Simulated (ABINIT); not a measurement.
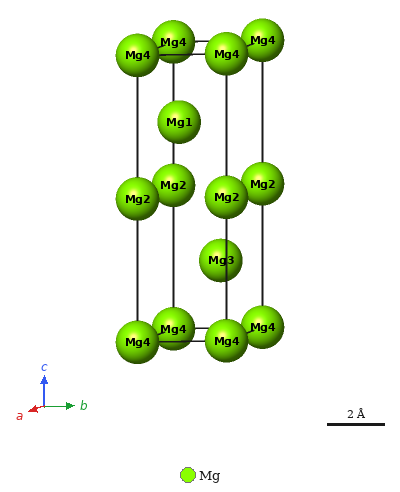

Figure 1. The input geometry (spheres-only view of the cell of the calculation, seen slightly off an axis; atoms are numbered from 1 in the order of the input).

# Geometry relaxation of Mg (part 1 of 3)

The run: geometry relaxation of Mg (4 atoms in the cell). Method and program: Kohn-Sham DFT of a periodic cell, PBEsol, JTH PAW PBE v2.0, no spin polarisation (ABINIT 10.8.3).

The structure derives from a Materials Project entry.

**Input**
```
pp_dirpath "./"
pseudos "Mg.GGA_PBE-JTH.xml"

acell 3*1.0 Angstrom
rprim
     3.1768261656     0.0000000000     0.0000000000
    -1.5884130828     2.7512121628     0.0000000000
     0.0000000000     0.0000000000    10.3188620100
ntypat 1
znucl 12
natom 4
typat 1 1 1 1
chkprim 0
chksymtnons 0
tolsym 1.0e-6
xred
            2/3            1/3            3/4
            0.0            0.0            1/2
            1/3            2/3            1/4
            0.0            0.0            0.0

ecut 19.0
pawecutdg 38.0
ecutsm 0.5

kptopt 1
ngkpt 8 8 2
nshiftk 1
shiftk 0.0 0.0 0.0

ixc -116133

nband 24
occopt 3
tsmear 0.05 eV

nstep 80
tolvrs 1.0e-10

iomode 3
prteig 0
prtebands 0
prtwf 0
prtden 0

ionmov 2
optcell 2
ntime 50
tolmxf 2.0e-5
dilatmx 1.08
```

Machine: 1 thread of Intel Xeon @ 2.70GHz, 189 GiB of memory available, shared host.

Launch command:
```bash
abinit run.abi > log 2>&1
```

**What the program printed**
```
.Version 10.8.3 of ABINIT
 Symmetries : space group P6_3/m m c (#194); Bravais hP (primitive hexag.)
================================================================================
 Values of the parameters that define the memory need of the present run
     intxc =       0    ionmov =       2      iscf =      17    lmnmax =       8
     lnmax =       4     mgfft =      90  mpssoang =       2    mqgrid =    5845
     natom =       4  nloc_mem =       2    nspden =       1   nspinor =       1
    nsppol =       1      nsym =      24    n1xccc =       1    ntypat =       1
    occopt =       3   xclevel =       2
       mpw =        3059          nfft =       65610          nkpt =          20
 PAW method is used; the additional fine FFT grid is defined by:
   mgfftf=       120    nfftf =    155520
================================================================================
================================================================================

--------------------------------------------------------------------------------
------------- Echo of variables that govern the present computation ------------
--------------------------------------------------------------------------------
 -outvars: echo values of preprocessed input variables --------
            acell      1.8897261259E+00  1.8897261259E+00  1.8897261259E+00 Bohr
              amu      2.43050000E+01
          chkprim           0
      chksymtnons           0
          dilatmx      1.08000000E+00
             ecut      1.90000000E+01 Hartree
           ecutsm      5.00000000E-01 Hartree
           ionmov           2
              ixc     -116133
         kptrlatt        8    0    0      0    8    0      0    0    2
          kptrlen      3.89996463E+01
            natom           4
            nband          24
            ngfft          27      27      90
          ngfftdg          36      36     120
             nkpt          20
            nstep          80
             nsym          24
            ntime          50
           ntypat           1
           occopt           3
          optcell           2
        pawecutdg      3.80000000E+01 Hartree
         pawxcdev           0
           prtden           0
        prtebands           0
           prteig           0
            prtwf           0
            rprim      3.1768261656E+00  0.0000000000E+00  0.0000000000E+00
                      -1.5884130828E+00  2.7512121628E+00  0.0000000000E+00
                       0.0000000000E+00  0.0000000000E+00  1.0318862010E+01
          spgroup         194
           tolmxf      2.00000000E-05
           tolsym      1.00000000E-06
           tolvrs      1.00000000E-10
           tsmear      1.83746611E-03 Hartree
            typat      1  1  1  1
           useylm           1
           xangst      1.5884130828E+00  9.1707072093E-01  7.7391465075E+00
                       0.0000000000E+00  0.0000000000E+00  5.1594310050E+00
                       2.7423411134E-16  1.8341414419E+00  2.5797155025E+00
                       0.0000000000E+00  0.0000000000E+00  0.0000000000E+00
            xcart      3.0016657013E+00  1.7330125007E+00  1.4624867347E+01
                       0.0000000000E+00  0.0000000000E+00  9.7499115650E+00
                       5.1822736482E-16  3.4660250013E+00  4.8749557825E+00
                       0.0000000000E+00  0.0000000000E+00  0.0000000000E+00
             xred      6.6666666667E-01  3.3333333333E-01  7.5000000000E-01
                       0.0000000000E+00  0.0000000000E+00  5.0000000000E-01
                       3.3333333333E-01  6.6666666667E-01  2.5000000000E-01
                       0.0000000000E+00  0.0000000000E+00  0.0000000000E+00
            znucl       12.00000

================================================================================

 chkinp: Checking input parameters for consistency.

================================================================================
== DATASET  1 ==================================================================

--- !DatasetInfo
iteration_state: {dtset: 1, }
dimensions: {natom: 4, nkpt: 20, mband: 24, nsppol: 1, nspinor: 1, nspden: 1, mpw: 3059, }
cutoff_energies: {ecut:  19.0, pawecutdg:  38.0, }
electrons: {nelect:   4.00000000E+01, charge:   0.00000000E+00, occopt:   3.00000000E+00, tsmear:   1.83746611E-03, }
meta: {optdriver: 0, ionmov: 2, optcell: 2, iscf: 17, paral_kgb: 0, }
...

 Real(R)+Recip(G) space primitive vectors, cartesian coordinates (Bohr,Bohr^-1):
 R(1)=  6.0033314  0.0000000  0.0000000  G(1)=  0.1665742  0.0961716  0.0000000
 R(2)= -3.0016657  5.1990375  0.0000000  G(2)=  0.0000000  0.1923433  0.0000000
 R(3)=  0.0000000  0.0000000 19.4998231  G(3)=  0.0000000  0.0000000  0.0512825
 Unit cell volume ucvol=  6.0861961E+02 bohr^3
 Angles (23,13,12)=  9.00000000E+01  9.00000000E+01  1.20000000E+02 degrees

 Coarse grid specifications (used for wave-functions):

 getcut: wavevector=  0.0000  0.0000  0.0000  ngfft=  27  27  90
         ecut(hartree)=     22.162   => boxcut(ratio)=   2.04571

 Fine grid specifications (used for densities):

 getcut: wavevector=  0.0000  0.0000  0.0000  ngfft=  36  36 120
         ecut(hartree)=     44.323   => boxcut(ratio)=   2.00092

--- Pseudopotential description ------------------------------------------------
- pspini: atom type   1  psp file is ./Mg.GGA_PBE-JTH.xml
 Pseudopotential format is: paw10
 basis_size (lnmax)=  4 (lmn_size=  8), orbitals=   0   0   1   1
 Spheres core radius: rc_sph= 1.90157919
 Shapefunction is SIN type: shapef(r)=[sin(pi*r/rshp)/(pi*r/rshp)]**2
 Radius for shape functions =  1.70710089
 Compensation charge density is not taken into account in XC energy/potential

   1.85598894E+03                                ecore*ucvol(ha*bohr**3)
--------------------------------------------------------------------------------

================================================================================

=== [ionmov= 2] Broyden-Fletcher-Goldfarb-Shanno method (forces)
================================================================================

--- Iteration: ( 1/50) Internal Cycle: (1/1)
--------------------------------------------------------------------------------

---SELF-CONSISTENT-FIELD CONVERGENCE--------------------------------------------

--- !BeginCycle
iteration_state: {dtset: 1, itime: 1, icycle: 1, }
solver: {iscf: 17, nstep: 80, nline: 4, wfoptalg: 10, }
tolerances: {tolvrs: 1.00E-10, }
...

     iter   Etot(hartree)      deltaE(h)  residm     nres2
 ETOT  1  -250.30007837259    -2.503E+02 9.646E+00 1.982E+00
 ETOT  2  -253.75660066280    -3.457E+00 9.438E-03 4.990E-01
 ETOT  3  -253.75577886858     8.218E-04 1.512E-02 1.281E-01
 ETOT  4  -253.75617664404    -3.978E-04 2.595E-03 2.080E-02
 ETOT  5  -253.75626203613    -8.539E-05 1.227E-04 3.901E-04
 ETOT  6  -253.75626484895    -2.813E-06 5.612E-05 2.573E-05
 ETOT  7  -253.75626485052    -1.571E-09 3.856E-05 2.002E-06
 ETOT  8  -253.75626484735     3.167E-09 4.680E-05 8.864E-07
 ETOT  9  -253.75626484543     1.925E-09 3.129E-05 6.512E-09
 ETOT 10  -253.75626484556    -1.295E-10 4.158E-05 6.394E-10
 ETOT 11  -253.75626484556     2.188E-12 2.283E-05 1.488E-10
 ETOT 12  -253.75626484556     3.979E-13 4.319E-05 8.206E-12

 At SCF step   12       nres2   =  8.21E-12 < tolvrs=  1.00E-10 =>converged.

 Cartesian components of stress tensor (hartree/bohr^3)
  sigma(1 1)=  1.28215225E-05  sigma(3 2)=  0.00000000E+00
  sigma(2 2)=  1.28215226E-05  sigma(3 1)=  0.00000000E+00
  sigma(3 3)= -2.55068451E-05  sigma(2 1)=  0.00000000E+00

--- !ResultsGS
iteration_state: {dtset: 1, itime: 1, icycle: 1, }
comment   : Summary of ground state results
lattice_vectors:
- [  6.0033314,   0.0000000,   0.0000000, ]
- [ -3.0016657,   5.1990375,   0.0000000, ]
- [  0.0000000,   0.0000000,  19.4998231, ]
lattice_lengths: [   6.00333,    6.00333,   19.49982, ]
lattice_angles: [ 90.000,  90.000, 120.000, ] # degrees, (23, 13, 12)
lattice_volume:   6.0861961E+02
convergence: {deltae:  3.979E-13, res2:  8.206E-12, residm:  4.319E-05, diffor: null, }
etotal    :  -2.53756265E+02
entropy   :   0.00000000E+00
fermie    :   1.61031835E-01
cartesian_stress_tensor: # hartree/bohr^3
- [  1.28215225E-05,   0.00000000E+00,   0.00000000E+00, ]
- [  0.00000000E+00,   1.28215226E-05,   0.00000000E+00, ]
- [  0.00000000E+00,   0.00000000E+00,  -2.55068451E-05, ]
pressure_GPa:  -1.3357E-03
xred      :
- [  6.6667E-01,   3.3333E-01,   7.5000E-01, Mg]
- [  0.0000E+00,   0.0000E+00,   5.0000E-01, Mg]
- [  3.3333E-01,   6.6667E-01,   2.5000E-01, Mg]
- [  0.0000E+00,   0.0000E+00,   0.0000E+00, Mg]
cartesian_forces: # hartree/bohr
- [ -0.00000000E+00,  -0.00000000E+00,   2.96668330E-31, ]
- [ -0.00000000E+00,  -0.00000000E+00,  -2.69698482E-32, ]
- [ -0.00000000E+00,  -0.00000000E+00,  -2.42728634E-31, ]
- [ -0.00000000E+00,  -0.00000000E+00,  -2.69698482E-32, ]
force_length_stats: {min:   2.69698482E-32, max:   2.96668330E-31, mean:   1.48334165E-31, }
...

 Integrated electronic density in atomic spheres:
 ------------------------------------------------
 Atom  Sphere_radius  Integrated_density
    1        1.90158          8.22045542
    2        1.90158          8.21950159
    3        1.90158          8.22045542
    4        1.90158          8.21950159

---OUTPUT-----------------------------------------------------------------------

 Cartesian coordinates (xcart) [bohr]
  3.00166570130088E+00  1.73301250065280E+00  1.46248673474507E+01
  0.00000000000000E+00  0.00000000000000E+00  9.74991156496715E+00
  5.18227364820832E-16  3.46602500130561E+00  4.87495578248357E+00
  0.00000000000000E+00  0.00000000000000E+00  0.00000000000000E+00
 Reduced coordinates (xred)
  6.66666666666667E-01  3.33333333333333E-01  7.50000000000000E-01
  0.00000000000000E+00  0.00000000000000E+00  5.00000000000000E-01
  3.33333333333333E-01  6.66666666666667E-01  2.50000000000000E-01
  0.00000000000000E+00  0.00000000000000E+00  0.00000000000000E+00
 Cartesian forces (fcart) [Ha/bohr]; max,rms= 2.96668E-31 1.11200E-31 (free atoms)
 -0.00000000000000E+00 -0.00000000000000E+00  2.96668330429121E-31
 -0.00000000000000E+00 -0.00000000000000E+00 -2.69698482208291E-32
 -0.00000000000000E+00 -0.00000000000000E+00 -2.42728633987462E-31
 -0.00000000000000E+00 -0.00000000000000E+00 -2.69698482208291E-32
 Gradient of E wrt nuclear positions in reduced coordinates (gred)
  0.00000000000000E+00 -0.00000000000000E+00 -5.78497997162075E-30
  0.00000000000000E+00  0.00000000000000E+00  5.25907270147341E-31
  0.00000000000000E+00  0.00000000000000E+00  4.73316543132607E-30
  0.00000000000000E+00  0.00000000000000E+00  5.25907270147341E-31
 Scale of Primitive Cell (acell) [bohr]
  1.88972612590778E+00  1.88972612590778E+00  1.88972612590778E+00
 Real space primitive translations (rprimd) [bohr]
  6.00333140260176E+00  0.00000000000000E+00  0.00000000000000E+00
 -3.00166570130088E+00  5.19903750195841E+00  0.00000000000000E+00
  0.00000000000000E+00  0.00000000000000E+00  1.94998231299343E+01
 Unitary Cell Volume (ucvol) [Bohr^3]=  6.08619609038785E+02
 Angles (23,13,12)= [degrees]
  9.00000000000000E+01  9.00000000000000E+01  1.20000000000151E+02
 Lengths [Bohr]
  6.00333140260176E+00  6.00333140257441E+00  1.94998231299343E+01
 Stress tensor in cartesian coordinates (strten) [Ha/bohr^3]
  1.28215225363802E-05  0.00000000000000E+00  0.00000000000000E+00
  0.00000000000000E+00  1.28215225974034E-05  0.00000000000000E+00
  0.00000000000000E+00  0.00000000000000E+00 -2.55068450667282E-05
 Total energy (etotal) [Ha]= -2.53756264845556E+02

--- Iteration: ( 2/50) Internal Cycle: (1/1)
--------------------------------------------------------------------------------

---SELF-CONSISTENT-FIELD CONVERGENCE--------------------------------------------

--- !BeginCycle
iteration_state: {dtset: 1, itime: 2, icycle: 1, }
solver: {iscf: 17, nstep: 80, nline: 4, wfoptalg: 10, }
tolerances: {tolvrs: 1.00E-10, }
...

     iter   Etot(hartree)      deltaE(h)  residm     nres2
 ETOT  1  -253.75627959113    -2.538E+02 1.904E-01 3.972E-03
 ETOT  2  -253.75628179120    -2.200E-06 6.580E-04 5.562E-04
 ETOT  3  -253.75628200916    -2.180E-07 4.154E-05 1.084E-06
 ETOT  4  -253.75628201469    -5.534E-09 1.962E-05 5.974E-08
 ETOT  5  -253.75628201448     2.056E-10 4.818E-06 4.520E-09
 ETOT  6  -253.75628201449    -9.805E-12 1.247E-05 5.163E-10
 ETOT  7  -253.75628201445     4.471E-11 2.969E-06 1.175E-11

 At SCF step    7       nres2   =  1.17E-11 < tolvrs=  1.00E-10 =>converged.

 Cartesian components of stress tensor (hartree/bohr^3)
  sigma(1 1)=  1.18158078E-05  sigma(3 2)=  0.00000000E+00
  sigma(2 2)=  1.18158078E-05  sigma(3 1)=  0.00000000E+00
  sigma(3 3)= -2.34950549E-05  sigma(2 1)=  0.00000000E+00

--- !ResultsGS
iteration_state: {dtset: 1, itime: 2, icycle: 1, }
comment   : Summary of ground state results
lattice_vectors:
- [  6.0010222,   0.0000000,   0.0000000, ]
- [ -3.0005111,   5.1970377,   0.0000000, ]
- [  0.0000000,   0.0000000,  19.5147445, ]
lattice_lengths: [   6.00102,    6.00102,   19.51474, ]
lattice_angles: [ 90.000,  90.000, 120.000, ] # degrees, (23, 13, 12)
lattice_volume:   6.0861685E+02
convergence: {deltae:  4.471E-11, res2:  1.175E-11, residm:  2.969E-06, diffor: null, }
etotal    :  -2.53756282E+02
entropy   :   0.00000000E+00
fermie    :   1.60838475E-01
cartesian_stress_tensor: # hartree/bohr^3
- [  1.18158078E-05,   0.00000000E+00,   0.00000000E+00, ]
- [  0.00000000E+00,   1.18158078E-05,   0.00000000E+00, ]
- [  0.00000000E+00,   0.00000000E+00,  -2.34950549E-05, ]
pressure_GPa:  -1.3393E-03
xred      :
- [  6.6667E-01,   3.3333E-01,   7.5000E-01, Mg]
- [  0.0000E+00,   0.0000E+00,   5.0000E-01, Mg]
- [  3.3333E-01,   6.6667E-01,   2.5000E-01, Mg]
- [  0.0000E+00,   0.0000E+00,  -1.3831E-33, Mg]
cartesian_forces: # hartree/bohr
- [ -0.00000000E+00,   1.68386251E-28,  -0.00000000E+00, ]
- [ -0.00000000E+00,  -3.88583656E-29,  -0.00000000E+00, ]
- [ -0.00000000E+00,  -9.06695198E-29,  -0.00000000E+00, ]
- [ -0.00000000E+00,  -3.88583656E-29,  -0.00000000E+00, ]
force_length_stats: {min:   3.88583656E-29, max:   1.68386251E-28, mean:   8.41931255E-29, }
...

 Integrated electronic density in atomic spheres:
 ------------------------------------------------
 Atom  Sphere_radius  Integrated_density
    1        1.90158          8.22044769
    2        1.90158          8.21949617
    3        1.90158          8.22044769
    4        1.90158          8.21949617

---OUTPUT-----------------------------------------------------------------------
```

The PBEsol cell relaxation behind this (4 atoms in its input) needed 5.1 min of wall time on one thread of Intel Xeon at 2.7 GHz. The machine was shared, so the time is rough.
